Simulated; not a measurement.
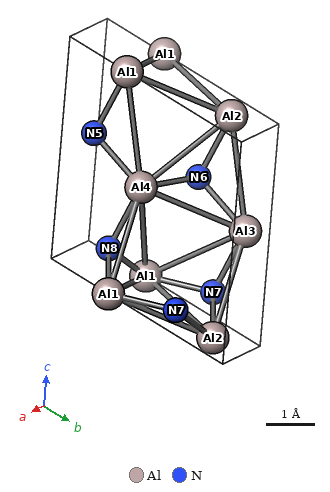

The structure as given in the input (ball-and-stick view of the cell of the calculation, seen slightly off an axis; atoms are numbered from 1 in the order of the input).

Run report: AlN, single-point calculation

- system: AlN (P2₁, 8 atoms in the cell)
- method: DFT, PBEsol, plane waves, PAW, no spin polarisation

The structure derives from an entry of the Crystallography Open Database. Some settings of this run were made unusual or wrong on purpose. Figures and captions count atoms from 1; the log counts them from 0 in places.

The program's output
```
Engine: dft, x86_64-unknown-linux-gnu
Pseudopotentials: kind: paw
Pseudopotential: Al, paw, valence charge 3, recommended cutoff 420 eV (normal), Al.paw
Pseudopotential: N, paw, valence charge 5, recommended cutoff 420 eV (normal), N.paw
Functional definition: PBEsol
  exchange = pbesol_x
  correlation = pbesol_c
Crystal: 8 atoms, lattice volume = 42.846 Å³
Basis set: ecut = 420 eV, 819 PW (Γ), exchange–correlation on 36×60×64 points (8 copies of the dense FFT grid, shifted against one another)
Bands: 24, of which v1, the nominal top of the filled ones, is band 16 counted from 1 (15 counted from 0)
Symmetry: 4 space group operations
Space group: P21 (ITA 4), of the structure as read, at distance tolerance 3.5e-5 Å
k-points: 150 of 512 (time reversal used)
Non-local potential: Al, projectors of the file, l = 0: 2, l = 1: 2, l = 2: 1
Non-local potential: N, projectors of the file, l = 0: 2, l = 1: 2, l = 2: 1
PAW form: soft (Blöchl's): semilocal exchange-correlation on the pseudo side does not see the compensation charge
PAW frozen core: Al, regenerated for the run's functional, and the local potential with it (the file was generated under x = pbe(κ = 0.804, μ = 0.2195149727645171), c = pbe(β = 0.06672455060314922))
PAW frozen core: N, regenerated for the run's functional, and the local potential with it (the file was generated under x = pbe(κ = 0.804, μ = 0.2195149727645171), c = pbe(β = 0.06672455060314922))
PAW one-centre angular grid: Al, 110 points (default); XC on 64 Gauss nodes
PAW one-centre angular grid: N, 110 points (default); XC on 64 Gauss nodes
Initial density: superposition of atomic densities (neutral atoms: chi_scale 0, normalization atom), corrected by the library's trained network
Initial wavefunctions: pseudopotential atomic-orbital guess
Functional: x = pbesol(κ = 0.804, μ = 0.12345679012345678), c = pbesol(β = 0.046)
SCF iter   1: F=—  HF=-3588.924128 eV  |F-HF|=—  |Δ(HF+E_count)|=         —  Δρ=4.22e-2  dr2=5.19e-1  ethr=1.77e-3  ⟨swp⟩=8.7  Hψ=25554  notcnv=0  defer=74
preconditioner: auto → none  [insulator: Δε(μ)=4.610 eV  Ē_g=18.462 eV  σ=0.050 eV  W_gap=1.00  n_scr=6 (ndim 8)  ℏωp=32.1 eV  f_vac=0.005  D(μ)=0.00/eV (n_scr^D=0)  ε∞_Penn≈4.0]
SCF iter   2: F=—  HF=-3588.704350 eV  |F-HF|=—  |Δ(HF+E_count)|=   2.20e-1  Δρ=1.08e-2  dr2=3.49e-2  ethr=1.62e-3  ⟨swp⟩=3.2  Hψ=7714  notcnv=0  defer=551
SCF iter   3: F=—  HF=-3588.679987 eV  |F-HF|=—  |Δ(HF+E_count)|=   2.44e-2  Δρ=2.53e-3  dr2=1.72e-3  ethr=1.09e-4  ⟨swp⟩=3.1  Hψ=6124  notcnv=0  defer=402
automatic band count: iteration 3 solves 23 bands in place of 24: the levels show a gap, and the empty bands left out lie too high to hold charge; the band table lists the bands solved (type scf.n_extra_bands for more)
SCF iter   4: F=—  HF=-3588.678413 eV  |F-HF|=—  |Δ(HF+E_count)|=   1.57e-3  Δρ=1.19e-4  dr2=2.47e-6  ethr=5.37e-6  ⟨swp⟩=2.5  Hψ=5434  notcnv=0  defer=401
SCF iter   5: F=—  HF=-3588.678431 eV  |F-HF|=—  |Δ(HF+E_count)|=   1.75e-5  Δρ=1.95e-5  dr2=1.11e-7  ethr=7.71e-9  ⟨swp⟩=2.5  Hψ=5792  notcnv=0  defer=401
SCF iter   6: F=-3588.678431 eV  HF=-3588.678431 eV  |F-HF|=1.43e-9  |Δ(HF+E_count)|=   4.12e-8  Δρ=3.03e-6  dr2=2.26e-9  ethr=3.13e-10  ⟨swp⟩=12.7  Hψ=19135  notcnv=0
SCF 1 converged in 6 iterations: F = -3588.678431 eV  dr2 = 2.26e-9
  greatest PAW one-centre occupation: 0.869 electrons in one spin orbital (limit 2), on the N atom at site 7 (counted from 0), in its partial waves of l = 0
```

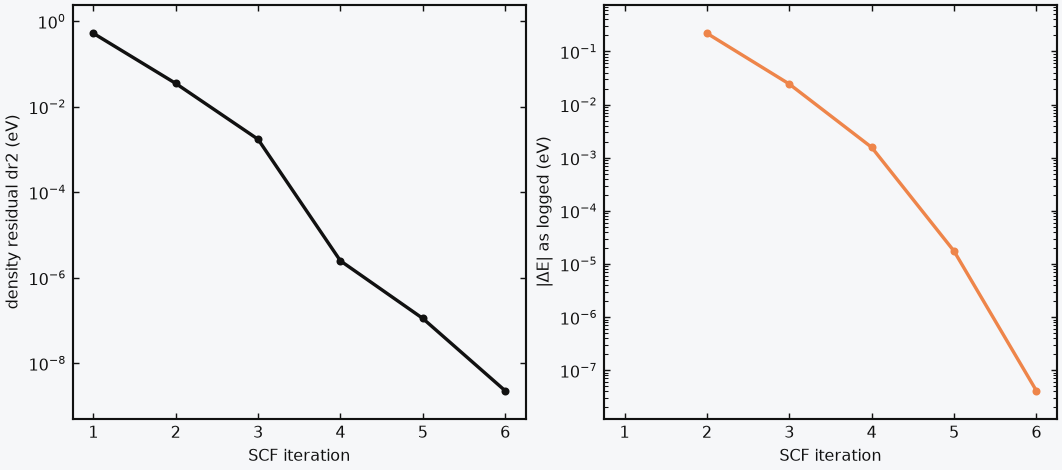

Convergence of the self-consistent field: density residual dr2 and size of the energy change against the SCF iteration. The residual falls at every step.

```
SCF converged after 6 iterations
Free energy (F): -3588.678431 eV
Harris-Foulkes:  -3588.678431 eV  (|F-HF|=1.43e-9)
Internal energy: -3588.678431 eV  (E = F + TS)
E sigma→0 (E₀):  -3588.678431 eV
Fermi energy:    19.124643 eV
--- Per-component energies (eV) ---
  E_band       = 313.853626
  E_kinetic    = 794.440226
  E_local      = -637.817085  (includes V_loc(G=0)·N_el)
  E_nonlocal   = 273.413472
  E_hartree    = 242.463575
  E_xc         = -442.965105
  E_vxc        = -479.384656  (∫ρ·V_xc dr)
  E_paw        = -2339.662395  (= ΣΔE_a)
  E_vpaw       = -121.724714  (= ΣTr[D̂ρ^β])
  E_aug_tail   = 0.000406  (compensation charges beyond the density's cutoff)
  E_ewald      = -1478.740476
  E_core_change = 0.188951  (= ΣΔE_core)
  E_smearing   = -0.000000  (= −TS)
  E_closure    = -0.000000  (closes the sum)
  Σ components = -3588.678431   (vs F -3588.678431, Δ=0.00e0)
--- Forces (eV/Å), atoms counted from 1 ---
  atom   1  Al    -0.06953245     0.00287144    -0.64999301
  atom   2  Al    -0.06953245     0.00287144    -0.64999301
  atom   3  Al     0.06953245    -0.00287144    -0.64999301
  atom   4  Al     0.06953245    -0.00287144    -0.64999301
  atom   5  N     -0.10818257     0.00183943     0.65002975
  atom   6  N     -0.10818257     0.00183943     0.65002975
  atom   7  N      0.10818257    -0.00183943     0.65002975
  atom   8  N      0.10818257    -0.00183943     0.65002975
  max |Σ_I F_I| component: 1.47e-4 eV/Å
--- Stress (GPa, compression-positive) ---
      481.742180      -0.951265       0.000000
       -0.951252     481.762992      -0.000000
        0.000000      -0.000000     442.595042
  P = ⅓ Tr σ = 468.7001 GPa (4687.001 kbar)
--- Band table (eV; the first three rows and the last of 150) ---
  k-point 0: bands = ["-3.4670", "1.5425", "1.9883", "1.9883", "6.8756", "7.7146", "7.7146", "14.5327", "14.5327", "14.6493", "14.6493", "15.4606", "15.5227", "16.0696", "16.1561", "16.5971", "24.1011", "24.1011", "27.8627", "30.1088", "30.4498", "30.4498", "32.2727"]
  k-point 1: bands = ["-3.3499", "1.1377", "1.6603", "2.2535", "7.4030", "7.5101", "8.2759", "13.6992", "14.2480", "15.0227", "15.0330", "15.4833", "15.5405", "16.0461", "16.1259", "16.1967", "23.3612", "24.8388", "28.0598", "30.1728", "30.3358", "30.9990", "32.3255"]
  k-point 2: bands = ["-3.0025", "0.2411", "1.3580", "2.3986", "7.6791", "8.6632", "9.0795", "12.7073", "13.9605", "14.8630", "15.1163", "15.4177", "15.5529", "15.5962", "15.9798", "16.0412", "23.1040", "25.1277", "28.5619", "30.2910", "30.9192", "31.3692", "32.5055"]
  k-point 149: bands = ["1.0495", "1.9928", "1.9928", "2.4953", "7.6972", "7.6972", "8.2633", "10.3583", "11.3767", "13.7165", "14.0132", "14.5720", "14.5720", "14.6305", "14.6305", "15.8155", "23.3008", "24.0838", "24.0838", "25.0574", "30.4721", "30.4721", "30.9729"]
```

The run was set up as follows.

Input file
```yaml
crystal:
  lattice:
    - [-2.49095412, 0.0, 0.0]
    - [0.0, 4.31445909, 0.0]
    - [1.24547706, -2.15722955, -3.98673324]
  atoms:
    - { symbol: Al, position: [0.9944285308, 0.3325792953, 0.9984919239] }
    - { symbol: Al, position: [0.4944285308, 0.8325792953, 0.9984919239] }
    - { symbol: Al, position: [0.2540633931, 0.9159126286, 0.4984919239] }
    - { symbol: Al, position: [0.7540633931, 0.4159126286, 0.4984919239] }
    - { symbol: "N", position: [0.812558627, 0.1415873714, 0.6165080761] }
    - { symbol: "N", position: [0.312558627, 0.6415873714, 0.6165080761] }
    - { symbol: "N", position: [0.0539494491, 0.7249207047, 0.1165080761] }
    - { symbol: "N", position: [0.5539494491, 0.2249207047, 0.1165080761] }
basis:
  ecutwfc: 420
kpoints:
  mp_grid: { grid: [8, 8, 8] }
hamiltonian:
  xc: pbesol
scf:
  occupations: { method: gaussian, width: 0.05 }
  max_iter: 75
output:
  forces: true
  eigenvalues: true
  stress: true
```

Run as:
```bash
dft run input.yaml --threads 2 --pin off --max-ram 5120MiB --backend cpu --events-out ev --progress --plain --runs-dir out
```

What the run reported

- outcome: converged
- space group (tolerance 0.01 Å): P2₁ (4)
- electrons treated: 32
- free energy: −3588.6784 eV
- Fermi energy: 19.125 eV
- gap on the k-point mesh: 5.06 eV
- pressure: 468.70 GPa
- largest force (length of the vector): 0.659 eV/Å
- hardware: 2 threads of Intel Xeon @ 2.70GHz, 189 GiB of memory available, shared host
- wall time: 7.4 s (CPU time 14 s)
- peak memory: 0.45 GiB

Diagnosis

A setting was made wrong on purpose: a lattice far too small (`crystal.lattice`). The atoms are squeezed together and the pressure is enormous. The run converged all the same; its numbers are those of the faulty input and shouldn't be used.
